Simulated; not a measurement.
# BiPbIO2: guest atoms put in, part 2 of 4

The task, for BiPbIO2: relax the crystal and put Li on empty sites and find the uptake energy and the swelling.

DFT PBE+D3(BJ), scalar-relativistic, plane waves, PAW.

## 3. The relaxation

input.yaml reads:

```yaml
crystal:
  lattice:
    - [-2.036731, 2.036731, 6.94164]
    - [2.036731, -2.036731, 6.94164]
    - [2.036731, 2.036731, -6.94164]
  atoms:
    - { symbol: Bi, position: [0.334222, 0.334222, 0.0] }
    - { symbol: Pb, position: [0.659568, 0.659568, 0.0] }
    - { symbol: I, position: [0.993347, 0.993347, 0.0] }
    - { symbol: O, position: [0.756431, 0.256431, 0.5] }
    - { symbol: O, position: [0.256431, 0.756431, 0.5] }
basis:
  ecutwfc: 420
kpoints:
  mp_grid: { grid: [8, 8, 8] }
hamiltonian:
  xc: pbe
  dispersion: d3bj
scf:
  occupations: { method: gaussian, width: 0.02 }
output:
  forces: true
  stress: true
  eigenvalues: true
relax:
  adjacent_minimum: "off"
  f_tol: 0.02
  max_steps: 70
  cell: { stress_tol: 0.1 }
```

Launch:

```sh
> dft run input.yaml --threads 2 --pin off --max-ram 5120MiB --backend cpu --events-out ev --progress --plain --runs-dir out
```

Log:

```text
Warning: RAYON_NUM_THREADS=2 ignored (pool sized by the plan → 2); use --threads N
basis.fft_grid_basis auto: the FFT boxes are laid along the combinations [[1, 0, 1], [0, 1, 1], [0, 0, 1]] of the cell's own vectors, 4.073, 4.073 and 7.516 Å long. The dense box has 30×30×54 points. Along the cell's own vectors, as sized, it would have 54×54×54, 3.24 times as many. Of the 8 symmetry operations that the crystal satisfies within crystal.symmetry.tolerance (time reversal apart; of a slab, those that keep its plane) the dense box along the cell's own vectors carries 8, and the one as laid loses 6 of those. basis.fft_grid_basis: typed keeps the cell's own vectors: state it where this run's energies or levels are differenced outside the engine with another run's, or held beside a run that keeps those vectors.
Engine: dft, aarch64-unknown-linux-gnu
Pseudopotentials: kind: paw
Pseudopotential: Bi, paw, valence charge 15, recommended cutoff 420 eV (normal), Bi.paw
Pseudopotential: Pb, paw, valence charge 14, recommended cutoff 420 eV (normal), Pb.paw
Pseudopotential: I, paw, valence charge 17, recommended cutoff 420 eV (normal), I.paw
Pseudopotential: O, paw, valence charge 6, recommended cutoff 420 eV (normal), O.paw
Functional definition: PBE
  parameter kappa = 0.804
  parameter beta = 0.06672455060314922
  exchange = pbe_x(kappa = kappa, mu = beta*pi^2/3)
  correlation = pbe_c(beta = beta)
Crystal: 5 atoms, lattice volume = 115.183 Å³
Basis set: ecut = 420 eV, 2251 PW (Γ), FFT grids on a1+a3, a2+a3, a3, exchange–correlation on 60×60×108 points (8 copies of the dense FFT grid, shifted against one another)
Bands: 35, of which v1, the nominal top of the filled ones, is band 29 counted from 1 (28 counted from 0)
Symmetry: 8 space group operations
Space group: I4mm (ITA 107), of the structure as read, at distance tolerance 4.9e-5 Å
k-points: 59 of 512 (time reversal used)
Non-local potential: Bi, projectors of the file, l = 0: 2, l = 1: 2, l = 2: 2, l = 3: 2
Non-local potential: Pb, projectors of the file, l = 0: 2, l = 1: 2, l = 2: 2, l = 3: 2
Non-local potential: I, projectors of the file, l = 0: 2, l = 1: 2, l = 2: 2, l = 3: 2
Non-local potential: O, projectors of the file, l = 0: 2, l = 1: 2, l = 2: 1
PAW form: soft (Blöchl's): semilocal exchange-correlation on the pseudo side does not see the compensation charge
PAW one-centre angular grid: Bi, 590 points (default); XC on 64 Gauss nodes
PAW one-centre angular grid: Pb, 590 points (default); XC on 64 Gauss nodes
PAW one-centre angular grid: I, 590 points (default); XC on 64 Gauss nodes
PAW one-centre angular grid: O, 110 points (default); XC on 64 Gauss nodes
Initial density: superposition of atomic densities (neutral atoms: chi_scale 0, normalization atom), corrected by the library's trained network
Initial wavefunctions: pseudopotential atomic-orbital guess
Functional: x = pbe(κ = 0.804, μ = 0.2195149727645171), c = pbe(β = 0.06672455060314922)
SCF iter   1: F=—  HF=-32952.636104 eV  |F-HF|=—  |Δ(HF+E_count)|=         —  Δρ=1.48e-3  dr2=4.02e-3  ethr=1.77e-3  ⟨swp⟩=8.4  Hψ=10111  notcnv=0  defer=2
preconditioner: auto → Resta (q_TF=auto, 2.433 Å⁻¹)  ε∞=3.3  [insulator: Δε(μ)=1.765 eV  Ē_g=15.871 eV  σ=0.020 eV  W_gap=1.00  n_scr=32 (ndim 8)  ℏωp=24.0 eV  f_vac=0.011  D(μ)=0.00/eV (n_scr^D=0)  ε∞_Penn≈3.3]
SCF iter   2: F=—  HF=-32952.635478 eV  |F-HF|=—  |Δ(HF+E_count)|=   6.26e-4  Δρ=8.44e-4  dr2=6.89e-4  ethr=6.94e-6  ⟨swp⟩=2.4  Hψ=4169  notcnv=0  defer=99
SCF iter   3: F=—  HF=-32952.635693 eV  |F-HF|=—  |Δ(HF+E_count)|=   2.15e-4  Δρ=4.88e-4  dr2=2.94e-4  ethr=1.19e-6  ⟨swp⟩=2.0  Hψ=3087  notcnv=0  defer=99
SCF iter   4: F=—  HF=-32952.635728 eV  |F-HF|=—  |Δ(HF+E_count)|=   3.51e-5  Δρ=1.37e-4  dr2=2.36e-5  ethr=5.07e-7  ⟨swp⟩=2.0  Hψ=2495  notcnv=0  defer=99
SCF iter   5: F=—  HF=-32952.635738 eV  |F-HF|=—  |Δ(HF+E_count)|=   1.04e-5  Δρ=3.73e-5  dr2=2.08e-6  ethr=4.07e-8  ⟨swp⟩=2.5  Hψ=3566  notcnv=0  defer=99
SCF iter   6: F=—  HF=-32952.635739 eV  |F-HF|=—  |Δ(HF+E_count)|=   1.15e-6  Δρ=1.23e-5  dr2=2.04e-7  ethr=3.58e-9  ⟨swp⟩=2.5  Hψ=3206  notcnv=0  defer=99
SCF iter   7: F=-32952.635739 eV  HF=-32952.635739 eV  |F-HF|=1.27e-8  |Δ(HF+E_count)|=   2.39e-7  Δρ=2.53e-6  dr2=8.87e-9  ethr=1.72e-10  ⟨swp⟩=10.4  Hψ=9746  notcnv=0
SCF 1 converged in 7 iterations: F = -32952.635739 eV  dr2 = 8.87e-9
relax step   1: F+E_penalty+E_count = -32952.63573942 eV  Δ(F+E_penalty+E_count) = +0.000e0 eV  max|allowed force component| = 1.432e-1 eV/Å  Δτ_max = 0.0000 Å  P = -1.871 GPa  Ω = 115.183 Å³  (7 SCF iters, dr2 threshold 1.00e-7 eV, accepted)
Crystal: 5 atoms, lattice volume = 110.776 Å³
Basis set: ecut = 420 eV, 2187 PW (Γ), FFT grids on a1+a3, a2+a3, a3, exchange–correlation on 60×60×108 points (8 copies of the dense FFT grid, shifted against one another)
Initial density: handed on by an earlier stage of this run
Initial wavefunctions: those handed on with the density
iter 1 solved again at ethr=1.75e-5 eV; its pass at ethr=3.10e-3 eV (dr2=1.02e-2 eV) is discarded
SCF iter   1: F=—  HF=-32952.662398 eV  |F-HF|=—  |Δ(HF+E_count)|=         —  Δρ=2.60e-3  dr2=9.84e-3  ethr=1.75e-5  ⟨swp⟩=2.9  Hψ=11669  notcnv=0
preconditioner: auto → Resta (q_TF=auto, 2.449 Å⁻¹)  ε∞=3.3  [insulator: Δε(μ)=1.776 eV  Ē_g=16.048 eV  σ=0.020 eV  W_gap=1.00  n_scr=32 (ndim 8)  ℏωp=24.4 eV  f_vac=0.005  D(μ)=0.00/eV (n_scr^D=0)  ε∞_Penn≈3.3]
SCF iter   2: F=—  HF=-32952.659896 eV  |F-HF|=—  |Δ(HF+E_count)|=   2.50e-3  Δρ=1.07e-3  dr2=1.78e-3  ethr=1.70e-5  ⟨swp⟩=2.1  Hψ=3806  notcnv=0
SCF iter   3: F=—  HF=-32952.659553 eV  |F-HF|=—  |Δ(HF+E_count)|=   3.44e-4  Δρ=2.96e-4  dr2=1.24e-4  ethr=3.08e-6  ⟨swp⟩=2.0  Hψ=3626  notcnv=0
SCF iter   4: F=—  HF=-32952.659580 eV  |F-HF|=—  |Δ(HF+E_count)|=   2.70e-5  Δρ=4.93e-5  dr2=3.78e-6  ethr=2.14e-7  ⟨swp⟩=2.0  Hψ=2656  notcnv=0
iter 5 did not close the SCF: its close was put off for the readings that it lacked (scf_convergence_deferred on its scf_iter line)
SCF iter   5: F=-32952.659584 eV  HF=-32952.659584 eV  |F-HF|=9.09e-8  |Δ(HF+E_count)|=   3.86e-6  Δρ=1.69e-5  dr2=3.84e-7  ethr=6.52e-9  ⟨swp⟩=2.0  Hψ=3471  notcnv=0
SCF iter   6: F=-32952.659584 eV  HF=-32952.659584 eV  |F-HF|=1.45e-8  |Δ(HF+E_count)|=   2.60e-7  Δρ=4.23e-6  dr2=2.23e-8  ethr=6.62e-10  ⟨swp⟩=4.2  Hψ=10296  notcnv=0
SCF 2 converged in 6 iterations: F = -32952.659584 eV  dr2 = 2.23e-8
relax step   2: F+E_penalty+E_count = -32952.65958386 eV  Δ(F+E_penalty+E_count) = -2.384e-2 eV  max|allowed force component| = 1.864e-1 eV/Å  Δτ_max = 0.0171 Å  P = +0.766 GPa  Ω = 110.776 Å³  energy of the carried Pulay correction = +6.467e-3 eV  (6 SCF iters, dr2 threshold 5.00e-7 eV, accepted)
Crystal: 5 atoms, lattice volume = 111.411 Å³
Basis set: ecut = 420 eV, 2203 PW (Γ), FFT grids on a1+a3, a2+a3, a3, exchange–correlation on 60×60×108 points (8 copies of the dense FFT grid, shifted against one another)
iter 1 solved again at ethr=2.17e-6 eV; its pass at ethr=3.10e-3 eV (dr2=1.26e-3 eV) is discarded
SCF iter   1: F=—  HF=-32952.661987 eV  |F-HF|=—  |Δ(HF+E_count)|=         —  Δρ=9.74e-4  dr2=9.69e-4  ethr=2.17e-6  ⟨swp⟩=2.6  Hψ=10830  notcnv=0
preconditioner: auto → Resta (q_TF=auto, 2.447 Å⁻¹)  ε∞=3.3  [insulator: Δε(μ)=1.758 eV  Ē_g=15.983 eV  σ=0.020 eV  W_gap=1.00  n_scr=32 (ndim 8)  ℏωp=24.4 eV  f_vac=0.008  D(μ)=0.00/eV (n_scr^D=0)  ε∞_Penn≈3.3]
SCF iter   2: F=—  HF=-32952.661770 eV  |F-HF|=—  |Δ(HF+E_count)|=   2.17e-4  Δρ=4.64e-4  dr2=2.64e-4  ethr=1.67e-6  ⟨swp⟩=2.6  Hψ=3398  notcnv=0
SCF iter   3: F=—  HF=-32952.661719 eV  |F-HF|=—  |Δ(HF+E_count)|=   5.12e-5  Δρ=9.08e-5  dr2=1.17e-5  ethr=4.55e-7  ⟨swp⟩=2.0  Hψ=3133  notcnv=0
iter 4 did not close the SCF: its close was put off for the readings that it lacked (scf_convergence_deferred on its scf_iter line)
SCF iter   4: F=-32952.661723 eV  HF=-32952.661722 eV  |F-HF|=3.66e-7  |Δ(HF+E_count)|=   3.08e-6  Δρ=1.72e-5  dr2=3.58e-7  ethr=2.02e-8  ⟨swp⟩=2.1  Hψ=2889  notcnv=0
iter 5 did not close the SCF: its close was put off for the readings that it lacked (scf_convergence_deferred on its scf_iter line)
SCF iter   5: F=-32952.661723 eV  HF=-32952.661723 eV  |F-HF|=1.11e-8  |Δ(HF+E_count)|=   4.22e-7  Δρ=5.60e-6  dr2=3.97e-8  ethr=6.17e-10  ⟨swp⟩=2.0  Hψ=3468  notcnv=0
SCF iter   6: F=-32952.661723 eV  HF=-32952.661723 eV  |F-HF|=3.13e-9  |Δ(HF+E_count)|=   2.45e-8  Δρ=1.43e-6  dr2=2.89e-9  ethr=6.85e-11  ⟨swp⟩=2.9  Hψ=8329  notcnv=0
SCF 3 converged in 6 iterations: F = -32952.661723 eV  dr2 = 2.89e-9
relax step   3: F+E_penalty+E_count = -32952.66172275 eV  Δ(F+E_penalty+E_count) = -2.139e-3 eV  max|allowed force component| = 6.133e-2 eV/Å  Δτ_max = 0.0102 Å  P = -0.052 GPa  Ω = 111.411 Å³  energy of the carried Pulay correction = +5.519e-3 eV  (6 SCF iters, dr2 threshold 5.00e-7 eV, accepted)
Crystal: 5 atoms, lattice volume = 111.566 Å³
iter 1 solved again at ethr=4.60e-7 eV; its pass at ethr=3.10e-3 eV (dr2=2.67e-4 eV) is discarded
SCF iter   1: F=—  HF=-32952.661835 eV  |F-HF|=—  |Δ(HF+E_count)|=         —  Δρ=4.82e-4  dr2=2.48e-4  ethr=4.60e-7  ⟨swp⟩=2.4  Hψ=10815  notcnv=0
preconditioner: auto → Resta (q_TF=auto, 2.446 Å⁻¹)  ε∞=3.3  [insulator: Δε(μ)=1.751 eV  Ē_g=15.990 eV  σ=0.020 eV  W_gap=1.00  n_scr=32 (ndim 8)  ℏωp=24.4 eV  f_vac=0.007  D(μ)=0.00/eV (n_scr^D=0)  ε∞_Penn≈3.3]
SCF iter   2: F=—  HF=-32952.661781 eV  |F-HF|=—  |Δ(HF+E_count)|=   5.40e-5  Δρ=2.17e-4  dr2=4.21e-5  ethr=4.27e-7  ⟨swp⟩=2.0  Hψ=2533  notcnv=0
SCF iter   3: F=—  HF=-32952.661771 eV  |F-HF|=—  |Δ(HF+E_count)|=   9.76e-6  Δρ=5.55e-5  dr2=3.82e-6  ethr=7.26e-8  ⟨swp⟩=2.3  Hψ=3411  notcnv=0
iter 4 did not close the SCF: its close was put off for the readings that it lacked (scf_convergence_deferred on its scf_iter line)
SCF iter   4: F=-32952.661772 eV  HF=-32952.661772 eV  |F-HF|=1.09e-8  |Δ(HF+E_count)|=   5.77e-7  Δρ=1.04e-5  dr2=1.37e-7  ethr=6.58e-9  ⟨swp⟩=2.3  Hψ=3217  notcnv=0
iter 5 did not close the SCF: its close was put off for the readings that it lacked (scf_convergence_deferred on its scf_iter line)
SCF iter   5: F=-32952.661772 eV  HF=-32952.661772 eV  |F-HF|=2.87e-9  |Δ(HF+E_count)|=   4.90e-8  Δρ=2.45e-6  dr2=7.29e-9  ethr=2.36e-10  ⟨swp⟩=2.0  Hψ=3473  notcnv=0
SCF iter   6: F=-32952.661772 eV  HF=-32952.661772 eV  |F-HF|=2.18e-11  |Δ(HF+E_count)|=   5.33e-9  Δρ=6.95e-7  dr2=4.68e-10  ethr=1.26e-11  ⟨swp⟩=3.0  Hψ=7766  notcnv=0
SCF 4 converged in 6 iterations: F = -32952.661772 eV  dr2 = 4.68e-10
relax step   4: F+E_penalty+E_count = -32952.66177184 eV  Δ(F+E_penalty+E_count) = -4.910e-5 eV  max|allowed force component| = 2.024e-2 eV/Å  Δτ_max = 0.0050 Å  P = -0.055 GPa  Ω = 111.566 Å³  energy of the carried Pulay correction = +5.289e-3 eV  (6 SCF iters, dr2 threshold 2.35e-7 eV, accepted)
Crystal: 5 atoms, lattice volume = 111.401 Å³
iter 1 solved again at ethr=5.26e-8 eV; its pass at ethr=3.10e-3 eV (dr2=3.05e-5 eV) is discarded
SCF iter   1: F=—  HF=-32952.662092 eV  |F-HF|=—  |Δ(HF+E_count)|=         —  Δρ=1.63e-4  dr2=2.95e-5  ethr=5.26e-8  ⟨swp⟩=2.9  Hψ=10697  notcnv=0
preconditioner: auto → Resta (q_TF=auto, 2.447 Å⁻¹)  ε∞=3.3  [insulator: Δε(μ)=1.747 eV  Ē_g=15.992 eV  σ=0.020 eV  W_gap=1.00  n_scr=32 (ndim 8)  ℏωp=24.4 eV  f_vac=0.007  D(μ)=0.00/eV (n_scr^D=0)  ε∞_Penn≈3.3]
SCF iter   2: F=—  HF=-32952.662081 eV  |F-HF|=—  |Δ(HF+E_count)|=   1.10e-5  Δρ=7.27e-5  dr2=5.23e-6  ethr=5.09e-8  ⟨swp⟩=2.0  Hψ=2517  notcnv=0
SCF iter   3: F=—  HF=-32952.662081 eV  |F-HF|=—  |Δ(HF+E_count)|=   4.64e-7  Δρ=1.84e-5  dr2=4.70e-7  ethr=9.02e-9  ⟨swp⟩=2.0  Hψ=3429  notcnv=0
iter 4 did not close the SCF: its close was put off for the readings that it lacked (scf_convergence_deferred on its scf_iter line)
SCF iter   4: F=-32952.662081 eV  HF=-32952.662081 eV  |F-HF|=4.45e-9  |Δ(HF+E_count)|=   1.78e-8  Δρ=3.24e-6  dr2=1.35e-8  ethr=8.10e-10  ⟨swp⟩=2.0  Hψ=2710  notcnv=0
iter 5 did not close the SCF: its close was put off for the readings that it lacked (scf_convergence_deferred on its scf_iter line)
SCF iter   5: F=-32952.662081 eV  HF=-32952.662081 eV  |F-HF|=2.84e-10  |Δ(HF+E_count)|=   6.09e-9  Δρ=1.15e-6  dr2=1.42e-9  ethr=2.32e-11  ⟨swp⟩=2.0  Hψ=3777  notcnv=0
SCF iter   6: F=-32952.662081 eV  HF=-32952.662081 eV  |F-HF|=0.00e0  |Δ(HF+E_count)|=  3.20e-10  Δρ=2.69e-7  dr2=9.03e-11  ethr=2.44e-12  ⟨swp⟩=3.1  Hψ=8354  notcnv=0
SCF 5 converged in 6 iterations: F = -32952.662081 eV  dr2 = 9.03e-11
relax step   5: F+E_penalty+E_count = -32952.66208123 eV  Δ(F+E_penalty+E_count) = -3.094e-4 eV  max|allowed force component| = 3.562e-3 eV/Å  Δτ_max = 0.0021 Å  P = -0.002 GPa  Ω = 111.401 Å³  energy of the carried Pulay correction = +5.534e-3 eV  (6 SCF iters, dr2 threshold 2.56e-8 eV, accepted)
Basis set: ecut = 420 eV, 2203 PW (Γ), FFT grids on a1+a3, a2+a3, a3, exchange–correlation on 54×54×100 points (8 copies of the dense FFT grid, shifted against one another)
Initial wavefunctions: pseudopotential atomic-orbital guess (no wavefunctions were taken with the density)
iter 1 solved again at ethr=8.60e-8 eV; its pass at ethr=3.10e-3 eV (dr2=4.99e-5 eV) is discarded
SCF iter   1: F=—  HF=-32952.657329 eV  |F-HF|=—  |Δ(HF+E_count)|=         —  Δρ=1.58e-4  dr2=4.41e-6  ethr=8.60e-8  ⟨swp⟩=3.5  Hψ=16152  notcnv=0
preconditioner: auto → Resta (q_TF=auto, 2.447 Å⁻¹)  ε∞=3.3  [insulator: Δε(μ)=1.748 eV  Ē_g=15.992 eV  σ=0.020 eV  W_gap=1.00  n_scr=32 (ndim 8)  ℏωp=24.4 eV  f_vac=0.006  D(μ)=0.00/eV (n_scr^D=0)  ε∞_Penn≈3.3]
SCF iter   2: F=—  HF=-32952.657316 eV  |F-HF|=—  |Δ(HF+E_count)|=   1.32e-5  Δρ=7.53e-5  dr2=7.74e-7  ethr=7.61e-9  ⟨swp⟩=2.0  Hψ=3219  notcnv=0
SCF iter   3: F=—  HF=-32952.657318 eV  |F-HF|=—  |Δ(HF+E_count)|=   2.16e-6  Δρ=1.13e-5  dr2=2.92e-8  ethr=1.33e-9  ⟨swp⟩=2.0  Hψ=3190  notcnv=0
iter 4 did not close the SCF: its close was put off for the readings that it lacked (scf_convergence_deferred on its scf_iter line)
SCF iter   4: F=-32952.657318 eV  HF=-32952.657318 eV  |F-HF|=8.00e-11  |Δ(HF+E_count)|=   5.67e-8  Δρ=4.26e-7  dr2=1.80e-10  ethr=5.04e-11  ⟨swp⟩=2.0  Hψ=3300  notcnv=0
iter 5 did not close the SCF: its close was put off for the readings that it lacked (scf_convergence_deferred on its scf_iter line)
SCF iter   5: F=-32952.657318 eV  HF=-32952.657318 eV  |F-HF|=1.46e-11  |Δ(HF+E_count)|=  3.64e-11  Δρ=1.53e-7  dr2=2.70e-11  ethr=1.00e-12  ⟨swp⟩=2.2  Hψ=2613  notcnv=0
SCF iter   6: F=-32952.657318 eV  HF=-32952.657318 eV  |F-HF|=7.28e-12  |Δ(HF+E_count)|=  2.18e-11  Δρ=2.62e-8  dr2=8.04e-13  ethr=1.00e-12  ⟨swp⟩=4.0  Hψ=8380  notcnv=0
SCF 6 converged in 6 iterations: F = -32952.657318 eV  dr2 = 8.04e-13
relax step   6: F+E_penalty+E_count = -32952.65731825 eV  Δ(F+E_penalty+E_count) = +4.763e-3 eV  max|allowed force component| = 4.216e-3 eV/Å  Δτ_max = 0.0000 Å  P = -0.069 GPa  Ω = 111.401 Å³  stress off target by 8.37e-2 GPa  SCF on the basis re-selected at this cell (its energy is not comparable with the rows above)  (6 SCF iters)
basis re-selected at this cell: Δ(F+E_penalty+E_count) = +4.763e-3 eV, ΔP = -0.067 GPa vs the last step (what re-selecting the basis moved, of the pressure what is left beyond the Pulay correction that the steps carried, after the strain that the cell walked since its last selection, with what the two solves' SCF thresholds leave and, on support functions, any second-order correction that the steps lacked; it is no measure of the basis error at this ecutwfc). The dense FFT grid was sized anew with the basis: this SCF ran on 27×27×50 points, the steps before it on 30×30×54, so part of this shift can come from that change (see relax.cell in the input reference). This SCF's stress stands 8.37e-2 GPa from its target on what of the cell is left free (relax.cell.stress_tol is 1.00e-1 GPa) and its largest allowed force component is 4.22e-3 eV/Å (relax.f_tol is 2.00e-2 eV/Å): within both
SCF converged after 6 iterations
Free energy (F): -32952.657318 eV
Harris-Foulkes:  -32952.657318 eV  (|F-HF|=7.28e-12)
Internal energy: -32952.657318 eV  (E = F + TS)
E sigma→0 (E₀):  -32952.657318 eV
Fermi energy:    9.367261 eV
--- Per-component energies (eV) ---
  E_band       = -481.922097
  E_kinetic    = 1126.885243
  E_local      = -5083.162816  (includes V_loc(G=0)·N_el)
  E_nonlocal   = 920.214769
  E_hartree    = 2127.739821
  E_xc         = -649.004240
  E_vxc        = -594.957734  (∫ρ·V_xc dr)
  E_paw        = -26199.466157  (= ΣΔE_a)
  E_vpaw       = -1106.385683  (= ΣTr[D̂ρ^β])
  E_aug_tail   = 0.004485  (compensation charges beyond the density's cutoff)
  E_ewald      = -5194.395107
  E_disp       = -1.473316  (pairwise vdW)
  E_smearing   = -0.000000  (= −TS)
  E_closure    = 0.000000  (closes the sum)
  Σ components = -32952.657318   (vs F -32952.657318, Δ=0.00e0)
--- Forces (eV/Å), atoms counted from 1 ---
  atom   1  Bi    -0.00000000    -0.00000000     0.00421644
  atom   2  Pb     0.00000000     0.00000000    -0.00026037
  atom   3  I      0.00000000     0.00000000    -0.00036622
  atom   4  O     -0.00000000     0.00000000    -0.00179501
  atom   5  O      0.00000000     0.00000000    -0.00179501
  max |Σ_I F_I| component: 1.63e-7 eV/Å
--- Stress (GPa, compression-positive) ---
       -0.061255      -0.000000       0.000000
       -0.000000      -0.061255      -0.000000
        0.000000      -0.000000      -0.083689
  P = ⅓ Tr σ = -0.0687 GPa (-0.687 kbar)
--- Band table (eV; the first three rows and the last of 59) ---
  k-point 0: bands = ["-35.2266", "-35.2229", "-35.2229", "-35.2085", "-35.2084", "-13.9130", "-13.8161", "-13.7969", "-13.7969", "-13.7262", "-9.6413", "-8.1745", "-6.8937", "-6.8937", "-6.8827", "-6.8633", "-6.3381", "-3.3438", "-0.4842", "2.6401", "4.1539", "4.1539", "6.8425", "6.8626", "6.9322", "6.9322", "7.8369", "7.8369", "8.0636", "10.2409", "13.1269", "13.7693", "13.7693", "14.6669", "14.6669"]
  k-point 1: bands = ["-35.2265", "-35.2229", "-35.2229", "-35.2085", "-35.2083", "-13.8999", "-13.8215", "-13.7987", "-13.7958", "-13.7295", "-9.5087", "-8.2381", "-6.9023", "-6.8758", "-6.8709", "-6.8627", "-6.3619", "-3.2269", "-0.5852", "2.2917", "3.9298", "4.4985", "6.3240", "6.4673", "7.0818", "7.1659", "7.6374", "7.6678", "8.2305", "11.1160", "12.7415", "13.1050", "13.5839", "14.2115", "15.1102"]
  k-point 2: bands = ["-35.2263", "-35.2230", "-35.2230", "-35.2087", "-35.2076", "-13.8779", "-13.8427", "-13.7936", "-13.7821", "-13.7377", "-9.1717", "-8.4030", "-6.9010", "-6.8918", "-6.8591", "-6.7642", "-6.4198", "-2.9482", "-1.0071", "1.7639", "3.7593", "5.1732", "5.4796", "5.8066", "7.2041", "7.2745", "7.3727", "7.7856", "8.2187", "10.9308", "12.3444", "13.0023", "13.7773", "14.5093", "14.8011"]
  k-point 58: bands = ["-35.2266", "-35.2229", "-35.2229", "-35.2085", "-35.2084", "-13.9130", "-13.8161", "-13.7969", "-13.7969", "-13.7262", "-9.6374", "-8.1744", "-6.8934", "-6.8934", "-6.8812", "-6.8633", "-6.3381", "-3.4511", "-0.1399", "2.2560", "4.1178", "4.1178", "6.8678", "6.9580", "6.9580", "7.1217", "7.9804", "7.9804", "8.0901", "10.4333", "12.5017", "12.8323", "12.8323", "14.5171", "14.7815"]
--- Relaxed structure (5 steps of the walk, 5 accepted, 1 SCFs on fresh bases) ---
  F+E_penalty+E_count = -32952.65731825 eV   max|allowed force component| = 4.216e-3 eV/Å   (the final SCF, on the basis selected at the relaxed cell)
  cell:  # Å, volume = 111.4013 Å³
    - [-2.019370912000254, 2.019370912000254, 6.829642340229929]
    - [2.019370912000254, -2.019370912000254, 6.829642340229929]
    - [2.019370912000254, 2.019370912000254, -6.829642340229929]
  atoms:
    - { symbol: Bi, position: [0.3358097595877311, 0.3358097595877311, 8.15899616622085e-34] }
    - { symbol: Pb, position: [0.6589438827513066, 0.6589438827513066, 1.2371970165099031e-34] }
    - { symbol: I, position: [0.9920426272443352, 0.9920426272443352, 7.008382420524811e-34] }
    - { symbol: O, position: [0.7566013652083137, 0.2566013652083137, 0.5] }
    - { symbol: O, position: [0.2566013652083137, 0.7566013652083137, 0.5] }
```

It took 83 s on 2 threads of Arm Neoverse V1, shared host; peak memory 0.5 GiB.

The steps of the relaxation:

```csv
step,E - E(step 1) (eV/cell),largest force component (eV/Å),pressure (GPa),volume (Å³)
1,0.0000,0.1432,-1.87,115.18
2,-0.0238,0.1864,0.77,110.78
3,-0.0260,0.0613,-0.05,111.41
4,-0.0260,0.0202,-0.06,111.57
5,-0.0263,0.0036,0.00,111.40
6,-0.0216,0.0042,-0.07,111.40
```

Step 1 is the start. Step 6 repeats the geometry before it on a plane-wave basis chosen anew for that cell, so its energy need not be comparable with the rows above.

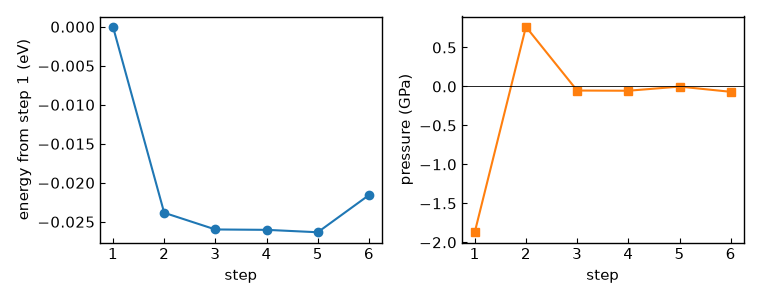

Energy and pressure along the relaxation.

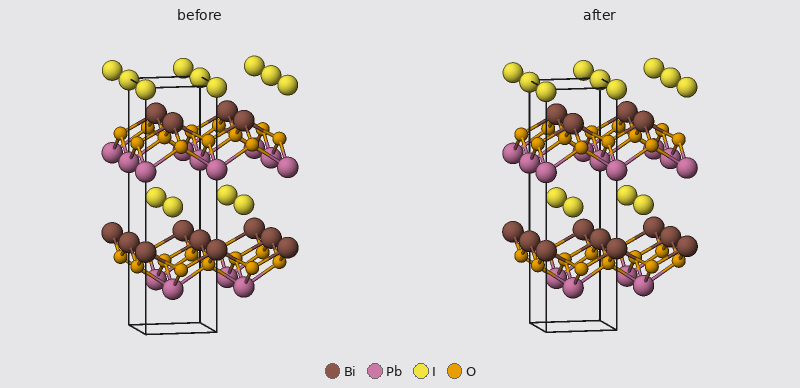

Before and after, at one scale.

Lengths and angles in the start's conventional setting:

|  | before | after | change |
| --- | --- | --- | --- |
| a (Å) | 4.073 | 4.039 | -0.9 % |
| b (Å) | 4.073 | 4.039 | -0.9 % |
| c (Å) | 13.883 | 13.659 | -1.6 % |
| volume (Å³/atom) | 23.04 | 22.28 | -3.3 % |
| shortest distance (Å) | 2.305 | 2.291 | -0.6 % |
| space group (0.01 Å) | I4mm | I4mm | same |

The run keeps the 8 symmetry operations of the start, so it could not have lowered the symmetry.

[end of part 2 of 4]
